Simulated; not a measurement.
# InP (F-43m): optical mode 1 T2, singlet against strain, fitted and tested on a withheld row

The database entry behind the starting cell differs from later determinations by our own check (0.1 to 0.3 % short, probably kX units), so it need not match the best structure at ambient conditions.

System: InP (F-43m), 1 P and 1 In in the cell. From the study “InP (F-43m): modes against biaxial strain in the (001) plane”.

Method: DFT PBE, scalar-relativistic, plane waves, PAW; PAW set soft_1. Settings shared by all rows: cutoff 420 eV. The gap on the mesh falls to 0.11 eV within the series; members under 0.15 eV ran without the field response. At strain (%) 4 the gap on the mesh is under 0.05 eV, where mesh and smearing no longer suit, so this member is left out. With the field response the log warns that the k mesh is coarse for the force constants too, so the frequencies are to be taken as unconverged. These are harmonic frequencies at zero temperature: anharmonic shifts, linewidths and thermal expansion are left out. Only the zone centre was solved, so an instability at another wavevector cannot show here.

Without the LO-TO term; optical modes are counted from below at rest and tracked from member to member by their patterns, and modes that stay within 0.3 cm⁻¹ of each other stand once; labels, where given, are those at rest; members with a gap under 0.05 eV are left out; the edges not held and the atoms are relaxed in each cell.

Computed values, one withheld:

```
strain (%)  optical mode 1 T2, singlet (cm⁻¹)
        -4                             304.88
        -3                             299.47
        -2                             294.21
        -1                                  ?
         0                             284.13
         1                             279.28
         2                             274.57
         3                             270.01
```

In doubt: the program warns that the response may not be converged on this k-mesh (in some of the runs), which bears on the force constants and all frequencies.

**Question.** What optical mode 1 T2, singlet should the row at strain = -1 % hold? Fit a suitable law to the other rows.

**Law.** A mode that keeps its pattern shifts smoothly with strain, linearly at first; a cubic holds the slope and its change. In symbols, ω = c0 + c1 x + c2 x² + c3 x³, x in %, with optical mode 1 T2, singlet in cm⁻¹.

**Fit.** Least squares on 7 rows gives c0 = 284.121, c1 = -4.907, c2 = 0.068761 and c3 = -4.5391e-4.

```
strain (%)  computed      fit  computed − fit
        -4    304.88  304.878           0.002
        -3    299.47  299.473          -0.003
        -2    294.21  294.214          -0.004
         0    284.13  284.121           0.009
         1    279.28  279.282          -0.002
         2    274.57  274.578          -0.008
         3    270.01  270.007           0.003
```

At zero strain the mode shifts by -4.91 cm⁻¹, or -1.73 %, for each percent of strain.

**Prediction.** At strain = -1 % the law predicts 289.097 cm⁻¹. The computed value is 289.08 cm⁻¹, 0.017 below the prediction (under 0.1 % of it). The row lies between fitted rows, so this is an interpolation. The miss is 3.3 times the rms residual of the fit, 0.005.

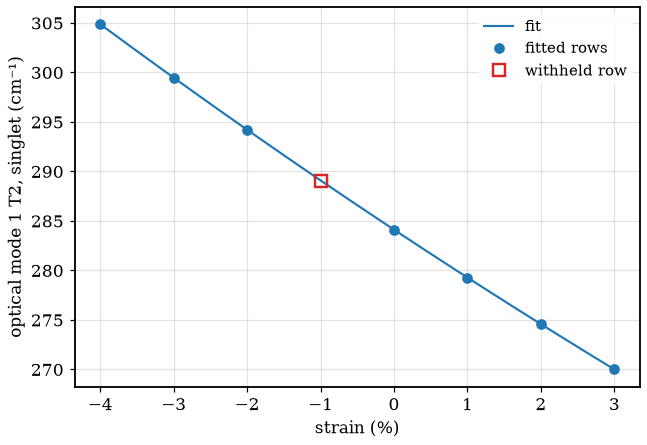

The rows, the fitted law and the withheld row.

Measured cost of this study's runs, whether or not they are used above (PBE, InP, 2 atoms, cutoff 420 eV), all on 4 threads of Arm Neoverse V1, shared host:

| run | k-mesh | runs | wall time |
| --- | --- | --- | --- |
| cell relaxation | 8×8×8 | 1 | 2.7 s |
| cell relaxation | 10×10×10 | 1 | 2.4 s |
| cell relaxation | 20×20×20 | 8 | 10 to 50 s each |
| DFPT phonons | 20×20×20 | 8 | 89 s to 12 min each |

[Logs are printed without paths, hosts, clocks, repeated set-up lines and the standing remarks that a program may print on its own settings, such as how far it seeks lower states.]

[Hosts, paths, dates, database ids (printed as entryN), source tags and the programs' standing remarks are cut or masked in the printed files.]
